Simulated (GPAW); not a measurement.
# CaSi2 (P-3m1): the Si K absorption edge

How does the Si K edge of CaSi2 (P-3m1) move when the bonds are compressed or stretched?

Calculated with GPAW 26.7.0; X-ray absorption from dipole matrix elements to empty bands, plane-wave PAW LDA.

### 1. Set-up

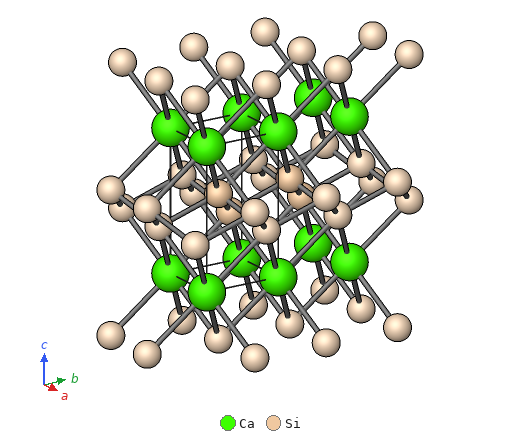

The cell as given, slightly off an axis (calcium green, silicon light orange). 1×2×1 cells are drawn. Some periodic images of atoms are drawn too.

### 2. Ground state of the crystal

The ground state comes first: it tells whether the system has a gap, which decides how the excited electron is treated.

scf.py

```python
import numpy as np
from ase import Atoms
from ase.parallel import parprint, paropen
from gpaw import GPAW, PW, FermiDirac, Mixer, MixerDif, setup_paths
from gpaw.test import gen
setup_paths.insert(0, '.')
gen('Si', name='nch1s', xcname='LDA', corehole=(1, 0, 0), write_xml=True)
from gpaw.mpi import world
world.barrier()

atoms = Atoms('CaSi2',
    cell=[[3.85, 0, 0],
     [-1.925, 3.3341978, 0],
     [0, 0, 5.2]],
    scaled_positions=[[0, 0, 0],
     [0.66666667, 0.33333333, 0.6],
     [0.33333333, 0.66666667, 0.4]],
    pbc=True)
atoms.calc = calc = GPAW(legacy_gpaw=True, mode=PW(430), xc='LDA', setups={1: 'nch1s'},
    kpts={'size': (7, 7, 5), 'gamma': True}, occupations=FermiDirac(0.05),
    charge=0, mixer=Mixer(0.1, 5, 50), maxiter=150,
    convergence={'density': 0.0001}, txt='scf.txt')
energy = atoms.get_potential_energy() + calc.get_reference_energy()
ef = calc.get_fermi_level()
out = dict(energy=energy, fermi=ef, forces=atoms.get_forces().tolist())
parprint(f'all-electron energy {energy:.4f} eV, Fermi level {ef:.4f} eV')
ev = np.array([[calc.get_eigenvalues(k, s) for k in range(len(calc.get_ibz_k_points()))] for s in range(calc.get_number_of_spins())])
out['homo'], out['lumo'], out['counts'] = ev[ev < ef].max(), ev[ev > ef].min(), sorted(set((ev < ef).sum((0, 2)).tolist()))
out['filled'] = (ev[:, 0] < ef).sum(1).tolist()
import json
with paropen('out.json', 'w') as f:
    json.dump(out, f)
```

Command:

```bash
$ OMP_NUM_THREADS=1 mpirun -n 2 gpaw python scf.py
```

Numbers of over 12 decimals in the logs are rounded to 6 here.

Log:

```text
Input parameters:
  convergence: {density: 0.0001}
  kpts: {gamma: True,
         size: (7, 7, 5)}
  maxiter: 150
  mixer: {backend: pulay,
          beta: 0.1,
          method: separate,
          nmaxold: 5,
          weight: 50}
  mode: {ecut: 430.0,
         name: pw}
  occupations: {fixmagmom: False,
                name: fermi-dirac,
                width: 0.05}
  setups: {1: nch1s}

Initialize ...

[... PAW data sets ...]

Reference energy: -34183.839229  # eV

Spin-paired calculation

[... convergence settings ...]
Symmetries present (total): 2
  [... symmetry matrices ...]

245 k-points: 7 x 7 x 5 Monkhorst-Pack grid
72 k-points in the irreducible part of the Brillouin zone
       k-points in crystal coordinates                weights
   0:     0.00000000    0.00000000    0.00000000          1/245
   1:     0.00000000    0.00000000    0.20000000          2/245
   2:     0.00000000    0.00000000    0.40000000          2/245
   3:     0.00000000    0.14285714   -0.40000000          2/245
   4:     0.00000000    0.14285714   -0.20000000          2/245
   5:     0.00000000    0.14285714    0.00000000          2/245
   6:     0.00000000    0.14285714    0.20000000          2/245
   7:     0.00000000    0.14285714    0.40000000          2/245
   8:     0.00000000    0.28571429   -0.40000000          2/245
   9:     0.00000000    0.28571429   -0.20000000          2/245
          ...
  71:     0.42857143    0.42857143    0.40000000          4/245

Wave functions: Plane wave expansion
  Cutoff energy: 430.000 eV
  Number of coefficients (min, max): 1339, 1385
  Pulay-stress correction: 0.000000 eV/Ang^3 (de/decut=0.000000)
  Using FFTW library
  Wavefunction extrapolation:
    Improved wavefunction reuse through dual PAW basis

Occupation numbers: Fermi-Dirac:
  width: 0.0500  # eV

Eigensolver
   Davidson(niter=2)

Densities:
  Coarse grid: 20*20*25 grid
  Fine grid: 40*40*50 grid
  Total Charge: 0.000000

Density mixing:
  Method: separate
  Backend: pulay
  Linear mixing parameter: 0.1
  old densities: 5
  Width of damping distribution: 1.1
  Damping of long wavelength oscillations: 50

[... Hamiltonian set-up ...]
Number of atoms: 3
Number of atomic orbitals: 13
Number of bands in calculation: 13
Number of valence electrons: 18
Bands to converge: occupied

... initialized

Initializing position-dependent things.

Density initialized from atomic densities
Creating initial wave functions:
  13 bands from LCAO basis set

         Si  Si

       Ca

Atomic positions and initial magnetic moments

Positions:
   0 Ca     0.000000    0.000000    0.000000    ( 0.0000,  0.0000,  0.0000)
   1 Si     1.925000    1.111399    3.120000    ( 0.0000,  0.0000,  0.0000)
   2 Si    -0.000000    2.222799    2.080000    ( 0.0000,  0.0000,  0.0000)

Unit cell:
           periodic     x           y           z      points  spacing
  1. axis:    yes    3.850000    0.000000    0.000000    20     0.1667
  2. axis:    yes   -1.925000    3.334198    0.000000    20     0.1667
  3. axis:    yes    0.000000    0.000000    5.200000    25     0.2080

  Lengths:   3.850000   3.850000   5.200000
  Angles:   90.000000  90.000000 120.000000

Effective grid spacing dv^(1/3) = 0.1883

iter:   1   -15.217369
iter:   2   -15.319558   -0.79  -1.07
iter:   3   -15.307913   -1.25  -1.14
iter:   4   -15.363443   -1.45  -1.30
iter:   5   -15.321620   -2.77  -1.76
iter:   6   -15.316979   -3.38  -2.09
iter:   7   -15.315931c  -3.73  -2.25
iter:   8   -15.315115c  -4.00  -2.53
iter:   9   -15.315029c  -4.26  -2.89
iter:  10   -15.315008c  -5.37  -3.07
iter:  11   -15.315014c  -5.59  -3.75
iter:  12   -15.315009c  -6.29  -3.54
iter:  13   -15.315009c  -7.48c -4.19c

Converged after 13 iterations.

Dipole moment: (0.000000, -0.000000, 0.000000) |e|*Ang

Energy contributions relative to reference atoms: (reference = -34183.839229)

Kinetic:        +10.769696
Potential:       -6.783689
External:        +0.000000
XC:             -18.685733
Entropy (-ST):   -0.004966
Local:           -0.612801
SIC:             +0.000000
--------------------------
Free energy:    -15.317492
Extrapolated:   -15.315009

Showing only first 2 kpts
 Kpt  Band  Eigenvalues  Occupancy
  0     7      4.93764    2.00000
  0     8      4.93764    2.00000
  0     9      7.72204    0.00000
  0    10      8.37240    0.00000

  1     7      5.03352    2.00000
  1     8      5.03352    2.00000
  1     9      7.64862    0.00000
  1    10      7.64862    0.00000

Fermi level: 5.99837

No gap
No difference between direct/indirect transitions

Forces in eV/Ang:
  0 Ca    0.00000   -0.00000    0.00000
  1 Si    0.00000   -0.00000   -0.85762
  2 Si    0.00000    0.00000    0.85762
Scalar-relativistic atomic LDA calculation for Si (Silicon, Z=14)
Core hole in 1s state (1s occupation: 2.0)
450 radial gridpoints.
|------------------------------------------------|
|------------------------------------------------|
[... the atom generator's iteration count ...]

Energy contributions:
-------------------------
Kinetic:     +289.200818
XC:           -19.595459
Potential:   -558.407745
-------------------------
Total:       -288.802385

state      eigenvalue         ekin         rmax
-----------------------------------------------
1s^2.0 :   -65.348349    92.179850        0.073
2s^2.0 :    -5.098251    13.047377        0.456
2p^6.0 :    -3.513548    12.237934        0.387
3s^2.0 :    -0.399754     1.628943        1.773
3p^2.0 :    -0.152955     1.030438        2.146
-----------------------------------------------
(units: Bohr and Hartree)

Generating PAW setup
Kinetic energy of the core from tauc = 284.492433
Cutoffs:
rc(s)=2.000
rc(p)=2.000
rc(d)=2.000
rc(vbar)=1.800
rc(comp)=2.000
rc(nct)=2.000

Kinetic energy of the core states: 283.882055
Charge: 0.0
Core electrons: 10.0
Valence electrons: 4.0
Pseudo-core charge: 0.185992
Shape function alpha=2.500
Pseudo-electron charge 4.425116
state    eigenvalue         norm
--------------------------------
3s(2) :    -0.399754     1.114161
*s    :     0.600246
3p(2) :    -0.152955     1.005401
*p    :     0.847045
*d    :     0.000000
--------------------------------

Diagonalizing with gridspacing h=0.050

state   all-electron     PAW
-------------------------------
3s:      -0.399754    -0.399911
3p:      -0.152955    -0.153089
*d:                    0.032715
*f:                    0.069217
-------------------------------
all-electron energy -34199.1542 eV, Fermi level 5.9984 eV
```

Elapsed: 12 s, on 2 MPI ranks of Arm Neoverse V1, shared host; peak memory 0.19 GiB; 23 s of CPU time.

The mesh shows no gap, so the system is treated as a metal and the core electron is put at the Fermi level (neutral cell).

### 3. Supercell without a hole, the energy reference

The photon energy needs a difference of total energies, so the cell and mesh of the coming hole run are first run without a hole.

Edit scf.py of step 2 so:

```diff
@@ -10,12 +10,18 @@
 
-atoms = Atoms('CaSi2',
-    cell=[[3.85, 0, 0],
-     [-1.925, 3.3341978, 0],
-     [0, 0, 5.2]],
+atoms = Atoms('Ca3Si6',
+    cell=[[3.85, 0, 5.2],
+     [-1.925, 3.3341978, 5.2],
+     [-1.925, -3.3341978, 5.2]],
     scaled_positions=[[0, 0, 0],
-     [0.66666667, 0.33333333, 0.6],
-     [0.33333333, 0.66666667, 0.4]],
+     [0.33333333, 0.33333333, 0.33333333],
+     [0.66666667, 0.66666667, 0.66666667],
+     [0.53333333, 0.2, 0.86666667],
+     [0.86666667, 0.53333333, 0.2],
+     [0.2, 0.86666667, 0.53333333],
+     [0.13333333, 0.46666667, 0.8],
+     [0.46666667, 0.8, 0.13333333],
+     [0.8, 0.13333333, 0.46666667]],
     pbc=True)
-atoms.calc = calc = GPAW(legacy_gpaw=True, mode=PW(430), xc='LDA', setups={1: 'nch1s'},
-    kpts={'size': (7, 7, 5), 'gamma': True}, occupations=FermiDirac(0.05),
+atoms.calc = calc = GPAW(legacy_gpaw=True, mode=PW(430), xc='LDA', setups={3: 'nch1s'},
+    kpts={'size': (4, 4, 4), 'gamma': True}, occupations=FermiDirac(0.1),
     charge=0, mixer=Mixer(0.1, 5, 50), maxiter=150,
```

Log:

```text
Input parameters:
  convergence: {density: 0.0001}
  kpts: {gamma: True,
         size: (4, 4, 4)}
  maxiter: 150
  mixer: {backend: pulay,
          beta: 0.1,
          method: separate,
          nmaxold: 5,
          weight: 50}
  mode: {ecut: 430.0,
         name: pw}
  occupations: {fixmagmom: False,
                name: fermi-dirac,
                width: 0.1}
  setups: {3: nch1s}

Initialize ...

[...]
3s(2) :    -0.399754     1.114161
*s    :     0.600246
3p(2) :    -0.152955     1.005401
*p    :     0.847045
*d    :     0.000000
--------------------------------

Diagonalizing with gridspacing h=0.050

state   all-electron     PAW
-------------------------------
3s:      -0.399754    -0.399911
3p:      -0.152955    -0.153089
*d:                    0.032715
*f:                    0.069217
-------------------------------
all-electron energy -102597.4842 eV, Fermi level 5.9839 eV
[key lines of the parts left out:]
Converged after 15 iterations.
Dipole moment: (0.000000, -0.000000, 0.000000) |e|*Ang
Free energy:    -45.985310
Fermi level: 5.98392
```

The job ended after 52 s (2 MPI ranks; peak memory 0.28 GiB).

Reference energy: -102597.484 eV with the cores included.

(Part 1 of 3 ends here.)

[Banner, clock and machine lines of the logs are left out without a mark of their own.]

[Logs are printed without paths, hosts, clocks, repeated set-up lines and the standing remarks that a program may print on its own settings, such as how far it seeks lower states.]

[Hosts, paths, dates, database ids (printed as entryN), source tags and the programs' standing remarks are cut or masked in the printed files.]

[Lists of maxima count a maximum above −3 eV only where it reaches 4 % of the highest in the window and stands out from its surroundings by 2 % of it (1.5 % where it reaches 55 %); shoulders and weaker maxima are passed over, and of the rest the first, up to two pre-edge ones and the few strongest are named.]
